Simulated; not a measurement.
**Single-point calculation of C3H12InN**

C3H12InN, computed with RKS LC-wPBE/def2-TZVPD.

Some settings of this run were made unusual or wrong on purpose. The geometry comes from this level: PBE0-D4/def2-TZVP.

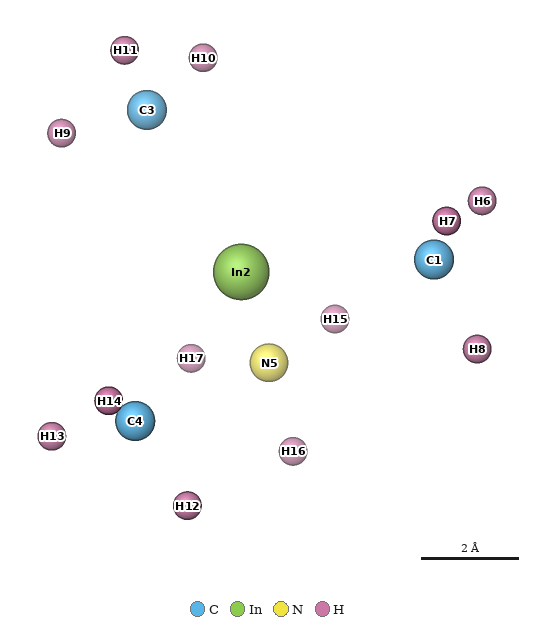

*The structure as given in the input (ball-and-stick view, seen at a tilt; atoms are numbered from 1 in the order of the input). Sticks are drawn by distance; a stretched bond gets none, so the picture shows separate pieces.*

Input
```yaml
crystal:
  periodic: [false, false, false]
  atoms:
    - {symbol: C, position_ang: [-2.120553, 1.739597, -3.292581]}
    - {symbol: In, position_ang: [0.373393, -0.271281, -0.710480]}
    - {symbol: C, position_ang: [4.076369, 1.317551, 0.122660]}
    - {symbol: C, position_ang: [-0.270250, -4.279227, -0.037692]}
    - {symbol: N, position_ang: [-1.654620, 1.193376, 3.150336]}
    - {symbol: H, position_ang: [-2.003372, 3.783159, -3.017275]}
    - {symbol: H, position_ang: [-1.599206, 1.348513, -5.252229]}
    - {symbol: H, position_ang: [-4.086696, 1.156946, -3.047252]}
    - {symbol: H, position_ang: [4.878282, 0.501833, 1.842319]}
    - {symbol: H, position_ang: [3.981818, 3.367857, 0.352225]}
    - {symbol: H, position_ang: [5.393524, 0.927668, -1.419444]}
    - {symbol: H, position_ang: [-2.287025, -4.714658, 0.055435]}
    - {symbol: H, position_ang: [0.616036, -4.899409, 1.721647]}
    - {symbol: H, position_ang: [0.536187, -5.407408, -1.568001]}
    - {symbol: H, position_ang: [-1.995101, 3.075913, 3.073962]}
    - {symbol: H, position_ang: [-3.326822, 0.302787, 3.426471]}
    - {symbol: H, position_ang: [-0.548250, 0.856024, 4.676058]}
basis:
  gaussian: {orbitals: def2-TZVPD, nuclear_model: gaussian}
hamiltonian: {xc: {name: LC-wPBE}}
```

Run as:
```bash
dft run in.yaml --threads 4 --pin off --events-out ev --progress --plain --max-ram 11315MiB
```

What the program printed
```
Functional definition: LC-wPBE
  name "LC-wPBE"
  cite "Vydrov & Scuseria, J. Chem. Phys. 125, 234109 (2006) doi:10.1063/1.2409292"
  cite "Heyd & Scuseria, J. Chem. Phys. 120, 7274 (2004) doi:10.1063/1.1668634"
  cite "Ernzerhof & Perdew, J. Chem. Phys. 109, 3313 (1998) doi:10.1063/1.476928"
  cite "Perdew, Burke & Ernzerhof, Phys. Rev. Lett. 77, 3865 (1996) doi:10.1103/PhysRevLett.77.3865"
  parent pbe
  parameter omega = 0.4/bohr
  exchange = pbe_x_sr(omega) + exact_x_lr(omega)
  correlation = pbe_c
1744 factors; their error is unknown
952 factors; integrals over basis functions are off by at most 2.4e-5 eV
mean field evaluation 1: about -9906.3502 eV, gradient 4.2e1 eV
mean field evaluation 2: about -9894.8618 eV, gradient 7.3e1 eV
mean field evaluation 4: about -9911.1435 eV, gradient 3.1e0 eV
mean field evaluation 8: about -9911.1828 eV, gradient 4.4e-1 eV
mean field evaluation 16: about -9911.1630 eV, gradient 1.4e-3 eV
mean field -9911.16297742 eV, -364.2285213925 hartree, gradient 6.5e-5 eV, S^2 0.000000; 0 other end points of the search recorded, 0 dependent functions left out
reference -9911.16297743 eV, -364.2285213932 hartree; 29, 29 occupied and 283, 283 virtual orbitals, 1744 factors
Total energy: -9911.16297743 eV, -364.2285213932 hartree
```

Outcome

```tsv
quantity	value
outcome	converged
total energy	−9911.1630 eV
SCF solution under orbital rotations	stable
hardware	4 threads of Arm Neoverse V1, 23 GiB of memory available, shared host
wall time	6 s (CPU time 21 s)
peak memory	0.74 GiB
```

A setting was made wrong on purpose: the coordinates are scaled as if typed in the wrong unit. The program still converged; that alone doesn't make its numbers results for the intended system.
